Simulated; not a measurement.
# Pt on the Li site in LiF: how the atoms around it move

Pt on the Li site in LiF, a crystal with space group Fm3̄m: charge state +1, in a supercell of 54 atoms. The atoms were relaxed with PBEsol.

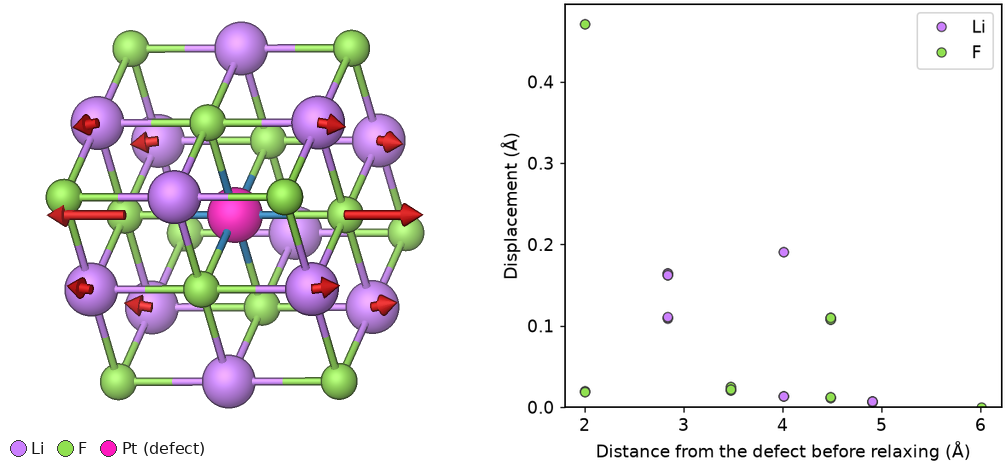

Left: the surroundings of the defect before relaxing, with arrows 3 times as long as the displacements. Right: how far each other atom moves.

The nearest neighbours of the Pt atom are six F. Their distance from it grows from 2.00 to 2.15 Å on average. They don't all do so alike: afterwards they lie between 1.99 and 2.47 Å away. The largest displacement of another atom is 0.47 Å; beyond 4.2 Å, half the shortest distance between a defect and its periodic image, no atom moves by more than 0.12 Å.

Run time: 42 s on 4 threads of Arm Neoverse V1, shared host (relaxation of atoms, PBEsol, Li26PtF27, 54 atoms, charge +1, k-mesh 1×1×1, cutoff 420 eV).
